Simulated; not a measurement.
Geometry relaxation of Ti6C (part 1 of 2)

The run: geometry relaxation of Ti6C (slab, 7 atoms in the cell). Method and program: DFT PBE, scalar-relativistic, plane waves, PAW, PAW set soft_1, no spin polarisation.

The structure derives from a Materials Project entry. The input holds or restrains some coordinates. Forces given for the steps count only the free coordinates. Figures and captions count atoms from 1; the log counts them from 0 in places.

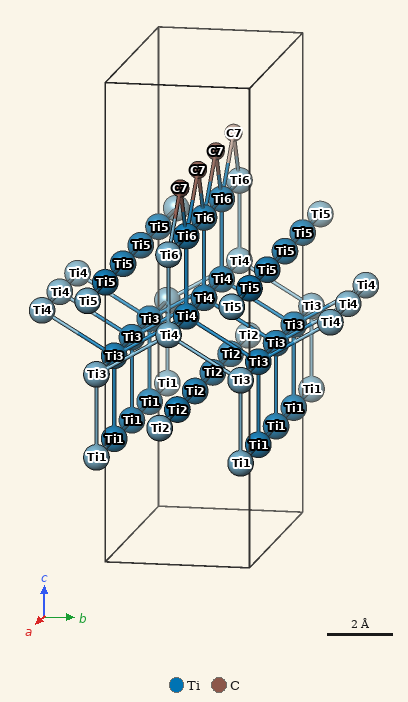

Figure 1. The starting structure (ball-and-stick view of the 3 × 1 repeat of the cell, with the vacuum cut short, seen slightly off an axis; neighbours outside the cell are drawn fainter; atoms are numbered from 1 in the order of the input). An atom can appear more than once, as a periodic image.

Input file:
```yaml
crystal:
  lattice:
    - [2.831972786, 0.0, 0.0]
    - [0.0, 4.579347338, 0.0]
    - [0.0, 0.0, 22.0506909065]
  atoms:
    - { symbol: Ti, position: [0.5, 0.0, 0.1814002118] }
    - { symbol: Ti, position: [0.0, 0.5, 0.241350429] }
    - { symbol: Ti, position: [0.5, 0.0, 0.3013006462] }
    - { symbol: Ti, position: [0.5, 0.5, 0.3625816208] }
    - { symbol: Ti, position: [0.0, 0.0, 0.4208167734] }
    - { symbol: Ti, position: [0.5, 0.5, 0.4784743912] }
    - { symbol: C, position: [0.8333333333, 0.5, 0.5563324817] }
basis:
  ecutwfc: 420
kpoints:
  mp_grid: { grid: [9, 6, 1] }
hamiltonian:
  xc: pbe
  pseudopotentials: { kind: paw, paw: { folder: soft_1 } }
scf:
  occupations: { method: gaussian, width: 0.1 }
output:
  forces: true
  eigenvalues: true
relax:
  adjacent_minimum: "off"
  f_tol: 0.025
  max_steps: 16
  constraints: [{ sites: [0, 1, 2, 3, 4, 5] }, { sites: [6], fix: xy }]
efield:
  axis: 3
  dipole_correction: true
  ramp_width: 0.04
```

Machine: 2 threads of Intel Xeon (Sapphire Rapids), 32 GiB of memory available, shared host.

Launch command:
```bash
dft run input.yaml --threads 2 --pin off --max-ram 6144MiB --backend cpu --events-out ev --progress --plain --runs-dir out
```

Output:
```
Engine: dft, x86_64-unknown-linux-gnu
Pseudopotentials: kind: paw
Pseudopotential: Ti, paw, valence charge 12, recommended cutoff 420 eV (normal), [file]
Pseudopotential: C, paw, valence charge 4, recommended cutoff 420 eV (normal), [file]
Functional definition: PBE
  parameter kappa = 0.804
  parameter beta = 0.06672455060314922
  exchange = pbe_x(kappa = kappa, mu = beta*pi^2/3)
  correlation = pbe_c(beta = beta)
Crystal: 7 atoms, lattice volume = 285.966 Å³
Basis set: ecut = 420 eV, 5575 PW (Γ), exchange–correlation on 40×64×300 points (8 copies of the dense FFT grid, shifted against one another)
Bands: 46, of which v1, the nominal top of the filled ones, is band 38 counted from 1 (37 counted from 0)
Symmetry: 2 space group operations
Space group: Pm (ITA 6), of the structure as read, at distance tolerance 6.6e-5 Å
k-points: 20 of 54 (time reversal used)
Non-local potential: Ti, projectors of the file, l = 0: 3, l = 1: 2, l = 2: 3, l = 3: 1
Non-local potential: C, projectors of the file, l = 0: 2, l = 1: 2, l = 2: 1
PAW form: soft (Blöchl's): semilocal exchange-correlation on the pseudo side does not see the compensation charge
PAW one-centre angular grid: Ti, 590 points (default); XC on 64 Gauss nodes
PAW one-centre angular grid: C, 110 points (default); XC on 64 Gauss nodes
Initial density: superposition of atomic densities (neutral atoms: chi_scale 0, normalization atom)
Initial wavefunctions: pseudopotential atomic-orbital guess
Functional: x = pbe(κ = 0.804, μ = 0.2195149727645171), c = pbe(β = 0.06672455060314922)
SCF iter   1: F=—  HF=-15246.644953 eV  |F-HF|=—  |Δ(HF+E_count)|=         —  Δρ=6.04e-2  dr2=1.05e2  ethr=3.10e-3  p=-0.000 e·Å  D=-9.92e-8 V/Å  ΔV_dip=0.00 eV  dr2_dipole=3.97e1  V_vac-E_F(+/−)=8.18/8.18 eV  ⟨swp⟩=9.5  Hψ=4263  notcnv=0
efield: sawtooth ramp at fractional position 0.8489 (placed from the atoms, in the widest stretch of the axis that holds none; the zero of the levels goes with the place), width 0.0400; the density the first Hamiltonian is built on has a dipole p = -0.000 e·Å; the dipole correction subtracts the counter field D = -9.92e-8 V/Å, which shifts the + side's vacuum level by +0.00 eV against the − side's; the planar-averaged density in the ramp window peaks in size at 6.3e-7 e/Å³
preconditioner: auto → LDOS  [metal: Δε(μ)=0.033 eV  Ē_g=3.007 eV  σ=0.100 eV  W_gap=0.18  n_scr=36 (ndim 8)  ℏωp=11.6 eV  f_vac=0.493  D(μ)=9.91/eV (n_scr^D=64)  β→1.0]
SCF iter   2: F=—  HF=-15244.611460 eV  |F-HF|=—  |Δ(HF+E_count)|=    2.03e0  Δρ=7.47e-2  dr2=1.42e2  ethr=3.10e-3  p=-0.487 e·Å  D=-3.08e-1 V/Å  ΔV_dip=6.79 eV  dr2_dipole=7.76e1  V_vac-E_F(+/−)=7.69/0.90 eV  ⟨swp⟩=8.5  Hψ=3669  notcnv=0  defer=31
SCF iter   3: F=—  HF=-15241.955002 eV  |F-HF|=—  |Δ(HF+E_count)|=    2.66e0  Δρ=1.38e-2  dr2=1.83e0  ethr=3.10e-3  p=-0.175 e·Å  D=-1.11e-1 V/Å  ΔV_dip=2.44 eV  dr2_dipole=6.00e-1  V_vac-E_F(+/−)=7.21/4.77 eV  ⟨swp⟩=7.4  Hψ=2734  notcnv=0  defer=23
SCF iter   4: F=—  HF=-15241.850585 eV  |F-HF|=—  |Δ(HF+E_count)|=   1.04e-1  Δρ=5.86e-3  dr2=4.42e-1  ethr=2.41e-3  p=-0.222 e·Å  D=-1.41e-1 V/Å  ΔV_dip=3.10 eV  dr2_dipole=2.65e-1  V_vac-E_F(+/−)=7.11/4.00 eV  ⟨swp⟩=3.8  Hψ=1580  notcnv=0  defer=19
SCF iter   5: F=—  HF=-15241.836985 eV  |F-HF|=—  |Δ(HF+E_count)|=   1.36e-2  Δρ=2.56e-3  dr2=4.61e-2  ethr=5.82e-4  p=-0.252 e·Å  D=-1.60e-1 V/Å  ΔV_dip=3.52 eV  dr2_dipole=2.15e-2  V_vac-E_F(+/−)=6.93/3.41 eV  ⟨swp⟩=3.0  Hψ=1412  notcnv=0  defer=22
SCF iter   6: F=—  HF=-15241.838611 eV  |F-HF|=—  |Δ(HF+E_count)|=   1.63e-3  Δρ=1.53e-3  dr2=4.08e-2  ethr=6.06e-5  p=-0.253 e·Å  D=-1.60e-1 V/Å  ΔV_dip=3.53 eV  dr2_dipole=6.62e-3  V_vac-E_F(+/−)=6.84/3.32 eV  ⟨swp⟩=2.2  Hψ=1303  notcnv=0  defer=19
SCF iter   7: F=—  HF=-15241.837487 eV  |F-HF|=—  |Δ(HF+E_count)|=   1.12e-3  Δρ=5.82e-4  dr2=2.03e-3  ethr=5.37e-5  p=-0.244 e·Å  D=-1.55e-1 V/Å  ΔV_dip=3.41 eV  dr2_dipole=4.99e-5  V_vac-E_F(+/−)=6.79/3.39 eV  ⟨swp⟩=1.9  Hψ=1013  notcnv=0  defer=18
SCF iter   8: F=—  HF=-15241.837418 eV  |F-HF|=—  |Δ(HF+E_count)|=   6.92e-5  Δρ=4.46e-4  dr2=2.91e-3  ethr=2.68e-6  p=-0.241 e·Å  D=-1.52e-1 V/Å  ΔV_dip=3.36 eV  dr2_dipole=1.45e-3  V_vac-E_F(+/−)=6.76/3.40 eV  ⟨swp⟩=2.5  Hψ=1232  notcnv=0  defer=18
SCF iter   9: F=—  HF=-15241.837378 eV  |F-HF|=—  |Δ(HF+E_count)|=   3.95e-5  Δρ=2.35e-4  dr2=9.23e-4  ethr=2.68e-6  p=-0.239 e·Å  D=-1.51e-1 V/Å  ΔV_dip=3.33 eV  dr2_dipole=5.68e-4  V_vac-E_F(+/−)=6.74/3.41 eV  ⟨swp⟩=1.1  Hψ=905  notcnv=0  defer=18
SCF iter  10: F=—  HF=-15241.837360 eV  |F-HF|=—  |Δ(HF+E_count)|=   1.77e-5  Δρ=9.61e-5  dr2=7.59e-5  ethr=1.21e-6  p=-0.239 e·Å  D=-1.51e-1 V/Å  ΔV_dip=3.33 eV  dr2_dipole=3.17e-5  V_vac-E_F(+/−)=6.74/3.40 eV  ⟨swp⟩=1.6  Hψ=969  notcnv=0  defer=18
SCF iter  11: F=-15241.837352 eV  HF=-15241.837363 eV  |F-HF|=1.11e-5  |Δ(HF+E_count)|=   2.47e-6  Δρ=4.97e-5  dr2=1.39e-5  ethr=2.06e-8  p=-0.239 e·Å  D=-1.51e-1 V/Å  ΔV_dip=3.33 eV  dr2_dipole=2.40e-6  V_vac-E_F(+/−)=6.73/3.40 eV  ⟨swp⟩=18.5  Hψ=4885  notcnv=0
SCF 1 converged in 11 iterations: F = -15241.837352 eV  dr2 = 1.39e-5
  greatest PAW one-centre occupation: 0.999 electrons in one spin orbital (limit 2), on the Ti atom at site 4 (counted from 0), in its partial waves of l = 0
relax step   1: F+E_penalty+E_count = -15241.83735176 eV  Δ(F+E_penalty+E_count) = +0.000e0 eV  max|allowed force component| = 2.271e0 eV/Å  Δτ_max = 0.0000 Å  (11 SCF iters, dr2 threshold 1.56e-5 eV, accepted)
Initial density: handed on by an earlier stage of this run
Initial wavefunctions: those handed on with the density
SCF iter   1: F=—  HF=-15242.123084 eV  |F-HF|=—  |Δ(HF+E_count)|=         —  Δρ=1.13e-2  dr2=3.18e0  ethr=3.10e-3  p=-0.239 e·Å  D=-1.51e-1 V/Å  ΔV_dip=3.33 eV  dr2_dipole=1.40e0  V_vac-E_F(+/−)=6.80/3.47 eV  ⟨swp⟩=3.0  Hψ=1659  notcnv=0  defer=12
efield: sawtooth ramp at fractional position 0.8489 (handed on by an earlier solve), width 0.0400; the density the first Hamiltonian is built on has a dipole p = -0.239 e·Å; the dipole correction subtracts the counter field D = -1.51e-1 V/Å, which shifts the + side's vacuum level by +3.33 eV against the − side's; the planar-averaged density in the ramp window peaks in size at 4.6e-6 e/Å³
preconditioner: auto → LDOS  [metal: Δε(μ)=0.021 eV  Ē_g=2.623 eV  σ=0.100 eV  W_gap=0.12  n_scr=36 (ndim 8)  ℏωp=11.6 eV  f_vac=0.511  D(μ)=10.72/eV (n_scr^D=66)  β→1.0]
SCF iter   2: F=—  HF=-15242.075910 eV  |F-HF|=—  |Δ(HF+E_count)|=   4.72e-2  Δρ=6.65e-3  dr2=4.44e-1  ethr=3.10e-3  p=-0.241 e·Å  D=-1.52e-1 V/Å  ΔV_dip=3.36 eV  dr2_dipole=1.27e-1  V_vac-E_F(+/−)=6.75/3.39 eV  ⟨swp⟩=1.8  Hψ=1155  notcnv=0  defer=16
SCF iter   3: F=—  HF=-15242.057130 eV  |F-HF|=—  |Δ(HF+E_count)|=   1.88e-2  Δρ=2.11e-3  dr2=5.20e-2  ethr=5.84e-4  p=-0.239 e·Å  D=-1.51e-1 V/Å  ΔV_dip=3.33 eV  dr2_dipole=1.56e-2  V_vac-E_F(+/−)=6.75/3.41 eV  ⟨swp⟩=2.0  Hψ=1272  notcnv=0  defer=19
SCF iter   4: F=—  HF=-15242.056831 eV  |F-HF|=—  |Δ(HF+E_count)|=   2.99e-4  Δρ=1.40e-3  dr2=1.37e-2  ethr=6.85e-5  p=-0.237 e·Å  D=-1.50e-1 V/Å  ΔV_dip=3.31 eV  dr2_dipole=3.51e-4  V_vac-E_F(+/−)=6.72/3.41 eV  ⟨swp⟩=2.0  Hψ=1238  notcnv=0  defer=16
SCF iter   5: F=—  HF=-15242.056484 eV  |F-HF|=—  |Δ(HF+E_count)|=   3.46e-4  Δρ=6.40e-4  dr2=3.51e-3  ethr=1.80e-5  p=-0.235 e·Å  D=-1.49e-1 V/Å  ΔV_dip=3.28 eV  dr2_dipole=1.10e-3  V_vac-E_F(+/−)=6.68/3.40 eV  ⟨swp⟩=2.0  Hψ=1084  notcnv=0  defer=16
SCF iter   6: F=—  HF=-15242.056521 eV  |F-HF|=—  |Δ(HF+E_count)|=   3.70e-5  Δρ=4.02e-4  dr2=1.61e-3  ethr=4.62e-6  p=-0.234 e·Å  D=-1.48e-1 V/Å  ΔV_dip=3.26 eV  dr2_dipole=4.82e-4  V_vac-E_F(+/−)=6.66/3.40 eV  ⟨swp⟩=1.9  Hψ=1051  notcnv=0  defer=16
SCF iter   7: F=—  HF=-15242.056510 eV  |F-HF|=—  |Δ(HF+E_count)|=   1.14e-5  Δρ=1.55e-4  dr2=1.74e-4  ethr=2.11e-6  p=-0.233 e·Å  D=-1.47e-1 V/Å  ΔV_dip=3.25 eV  dr2_dipole=3.46e-6  V_vac-E_F(+/−)=6.65/3.40 eV  ⟨swp⟩=1.8  Hψ=1055  notcnv=0  defer=16
SCF iter   8: F=-15242.056497 eV  HF=-15242.056509 eV  |F-HF|=1.18e-5  |Δ(HF+E_count)|=   7.75e-7  Δρ=5.14e-5  dr2=1.54e-5  ethr=1.32e-7  p=-0.232 e·Å  D=-1.47e-1 V/Å  ΔV_dip=3.24 eV  dr2_dipole=1.92e-7  V_vac-E_F(+/−)=6.64/3.40 eV  ⟨swp⟩=11.8  Hψ=3975  notcnv=0
SCF 2 converged in 8 iterations: F = -15242.056497 eV  dr2 = 1.54e-5
relax step   2: F+E_penalty+E_count = -15242.05649739 eV  Δ(F+E_penalty+E_count) = -2.191e-1 eV  max|allowed force component| = 1.447e0 eV/Å  Δτ_max = 0.1157 Å  (8 SCF iters, dr2 threshold 1.00e-4 eV, accepted)
SCF iter   1: F=—  HF=-15242.311601 eV  |F-HF|=—  |Δ(HF+E_count)|=         —  Δρ=1.66e-2  dr2=5.51e0  ethr=3.10e-3  p=-0.232 e·Å  D=-1.47e-1 V/Å  ΔV_dip=3.24 eV  dr2_dipole=2.13e0  V_vac-E_F(+/−)=6.73/3.49 eV  ⟨swp⟩=3.0  Hψ=1778  notcnv=0  defer=13
efield: sawtooth ramp at fractional position 0.8489 (handed on by an earlier solve), width 0.0400; the density the first Hamiltonian is built on has a dipole p = -0.232 e·Å; the dipole correction subtracts the counter field D = -1.47e-1 V/Å, which shifts the + side's vacuum level by +3.24 eV against the − side's; the planar-averaged density in the ramp window peaks in size at 4.6e-6 e/Å³
preconditioner: auto → LDOS  [metal: Δε(μ)=0.027 eV  Ē_g=2.696 eV  σ=0.100 eV  W_gap=0.15  n_scr=36 (ndim 8)  ℏωp=11.6 eV  f_vac=0.517  D(μ)=10.11/eV (n_scr^D=64)  β→1.0]
SCF iter   2: F=—  HF=-15242.195495 eV  |F-HF|=—  |Δ(HF+E_count)|=   1.16e-1  Δρ=1.08e-2  dr2=1.05e0  ethr=3.10e-3  p=-0.231 e·Å  D=-1.46e-1 V/Å  ΔV_dip=3.22 eV  dr2_dipole=3.23e-1  V_vac-E_F(+/−)=6.59/3.37 eV  ⟨swp⟩=2.0  Hψ=1487  notcnv=0  defer=16
SCF iter   3: F=—  HF=-15242.139926 eV  |F-HF|=—  |Δ(HF+E_count)|=   5.56e-2  Δρ=3.13e-3  dr2=5.54e-2  ethr=1.38e-3  p=-0.227 e·Å  D=-1.44e-1 V/Å  ΔV_dip=3.17 eV  dr2_dipole=6.92e-3  V_vac-E_F(+/−)=6.58/3.41 eV  ⟨swp⟩=2.0  Hψ=1364  notcnv=0  defer=17
SCF iter   4: F=—  HF=-15242.139456 eV  |F-HF|=—  |Δ(HF+E_count)|=   4.69e-4  Δρ=2.07e-3  dr2=2.36e-2  ethr=7.30e-5  p=-0.224 e·Å  D=-1.42e-1 V/Å  ΔV_dip=3.13 eV  dr2_dipole=8.79e-4  V_vac-E_F(+/−)=6.53/3.40 eV  ⟨swp⟩=2.0  Hψ=1305  notcnv=0  defer=15
SCF iter   5: F=—  HF=-15242.138944 eV  |F-HF|=—  |Δ(HF+E_count)|=   5.13e-4  Δρ=9.89e-4  dr2=8.37e-3  ethr=3.11e-5  p=-0.221 e·Å  D=-1.40e-1 V/Å  ΔV_dip=3.09 eV  dr2_dipole=2.74e-3  V_vac-E_F(+/−)=6.48/3.40 eV  ⟨swp⟩=2.0  Hψ=1143  notcnv=0  defer=15
SCF iter   6: F=—  HF=-15242.139014 eV  |F-HF|=—  |Δ(HF+E_count)|=   7.02e-5  Δρ=3.81e-4  dr2=1.48e-3  ethr=1.10e-5  p=-0.220 e·Å  D=-1.39e-1 V/Å  ΔV_dip=3.06 eV  dr2_dipole=4.79e-4  V_vac-E_F(+/−)=6.46/3.40 eV  ⟨swp⟩=1.4  Hψ=950  notcnv=0  defer=15
SCF iter   7: F=—  HF=-15242.139026 eV  |F-HF|=—  |Δ(HF+E_count)|=   1.16e-5  Δρ=1.23e-4  dr2=9.57e-5  ethr=1.32e-7  p=-0.219 e·Å  D=-1.39e-1 V/Å  ΔV_dip=3.06 eV  dr2_dipole=2.66e-6  V_vac-E_F(+/−)=6.46/3.40 eV  ⟨swp⟩=12.7  Hψ=4520  notcnv=0
SCF iter   8: F=-15242.139021 eV  HF=-15242.139032 eV  |F-HF|=1.02e-5  |Δ(HF+E_count)|=   5.85e-6  Δρ=2.48e-5  dr2=8.18e-6  ethr=1.26e-7  p=-0.219 e·Å  D=-1.39e-1 V/Å  ΔV_dip=3.05 eV  dr2_dipole=3.58e-6  V_vac-E_F(+/−)=6.46/3.40 eV  ⟨swp⟩=7.2  Hψ=3368  notcnv=0
SCF 3 converged in 8 iterations: F = -15242.139021 eV  dr2 = 8.18e-6
  greatest PAW one-centre occupation: 0.999 electrons in one spin orbital (limit 2), on the Ti atom at site 1 (counted from 0), in its partial waves of l = 0
relax step   3: F+E_penalty+E_count = -15242.13902131 eV  Δ(F+E_penalty+E_count) = -8.252e-2 eV  max|allowed force component| = 7.039e-1 eV/Å  Δτ_max = 0.1710 Å  (8 SCF iters, dr2 threshold 1.00e-4 eV, accepted)
iter 1 solved again at ethr=7.03e-4 eV; its pass at ethr=3.10e-3 eV (dr2=5.34e-1 eV) is discarded
SCF iter   1: F=—  HF=-15242.170166 eV  |F-HF|=—  |Δ(HF+E_count)|=         —  Δρ=5.25e-3  dr2=5.08e-1  ethr=7.03e-4  p=-0.219 e·Å  D=-1.39e-1 V/Å  ΔV_dip=3.05 eV  dr2_dipole=1.86e-1  V_vac-E_F(+/−)=6.43/3.38 eV  ⟨swp⟩=1.0  Hψ=2363  notcnv=0  defer=8
efield: sawtooth ramp at fractional position 0.8489 (handed on by an earlier solve), width 0.0400; the density the first Hamiltonian is built on has a dipole p = -0.219 e·Å; the dipole correction subtracts the counter field D = -1.39e-1 V/Å, which shifts the + side's vacuum level by +3.05 eV against the − side's; the planar-averaged density in the ramp window peaks in size at 4.5e-6 e/Å³
preconditioner: auto → LDOS  [metal: Δε(μ)=0.024 eV  Ē_g=2.603 eV  σ=0.100 eV  W_gap=0.14  n_scr=36 (ndim 8)  ℏωp=11.6 eV  f_vac=0.517  D(μ)=10.37/eV (n_scr^D=64)  β→1.0]
SCF iter   2: F=—  HF=-15242.155446 eV  |F-HF|=—  |Δ(HF+E_count)|=   1.47e-2  Δρ=2.66e-3  dr2=3.57e-2  ethr=6.69e-4  p=-0.220 e·Å  D=-1.39e-1 V/Å  ΔV_dip=3.07 eV  dr2_dipole=4.10e-4  V_vac-E_F(+/−)=6.47/3.40 eV  ⟨swp⟩=1.6  Hψ=972  notcnv=0  defer=8
SCF iter   3: F=—  HF=-15242.155792 eV  |F-HF|=—  |Δ(HF+E_count)|=   3.47e-4  Δρ=1.67e-3  dr2=2.94e-2  ethr=4.70e-5  p=-0.220 e·Å  D=-1.39e-1 V/Å  ΔV_dip=3.07 eV  dr2_dipole=7.60e-3  V_vac-E_F(+/−)=6.47/3.40 eV  ⟨swp⟩=2.0  Hψ=1342  notcnv=0  defer=8
SCF iter   4: F=—  HF=-15242.154344 eV  |F-HF|=—  |Δ(HF+E_count)|=   1.45e-3  Δρ=6.85e-4  dr2=3.11e-3  ethr=3.86e-5  p=-0.221 e·Å  D=-1.40e-1 V/Å  ΔV_dip=3.09 eV  dr2_dipole=5.18e-4  V_vac-E_F(+/−)=6.49/3.40 eV  ⟨swp⟩=2.0  Hψ=1157  notcnv=0  defer=8
SCF iter   5: F=—  HF=-15242.154400 eV  |F-HF|=—  |Δ(HF+E_count)|=   5.60e-5  Δρ=3.60e-4  dr2=1.08e-3  ethr=4.09e-6  p=-0.222 e·Å  D=-1.41e-1 V/Å  ΔV_dip=3.10 eV  dr2_dipole=3.11e-4  V_vac-E_F(+/−)=6.50/3.40 eV  ⟨swp⟩=2.0  Hψ=1130  notcnv=0  defer=8
SCF iter   6: F=—  HF=-15242.154429 eV  |F-HF|=—  |Δ(HF+E_count)|=   2.87e-5  Δρ=2.23e-4  dr2=4.03e-4  ethr=1.42e-6  p=-0.223 e·Å  D=-1.41e-1 V/Å  ΔV_dip=3.11 eV  dr2_dipole=7.71e-5  V_vac-E_F(+/−)=6.52/3.40 eV  ⟨swp⟩=1.9  Hψ=1030  notcnv=0  defer=8
SCF iter   7: F=-15242.154377 eV  HF=-15242.154411 eV  |F-HF|=3.35e-5  |Δ(HF+E_count)|=   1.85e-5  Δρ=7.30e-5  dr2=4.24e-5  ethr=1.32e-7  p=-0.224 e·Å  D=-1.41e-1 V/Å  ΔV_dip=3.12 eV  dr2_dipole=4.41e-6  V_vac-E_F(+/−)=6.52/3.40 eV  ⟨swp⟩=9.7  Hψ=4014  notcnv=0
SCF 4 converged in 7 iterations: F = -15242.154377 eV  dr2 = 4.24e-5
relax step   4: F+E_penalty+E_count = -15242.15437702 eV  Δ(F+E_penalty+E_count) = -1.536e-2 eV  max|allowed force component| = 5.753e-2 eV/Å  Δτ_max = 0.0492 Å  (7 SCF iters, dr2 threshold 1.00e-4 eV, accepted)
iter 1 solved again at ethr=5.61e-8 eV; its pass at ethr=3.10e-3 eV (dr2=4.27e-5 eV) is discarded
```
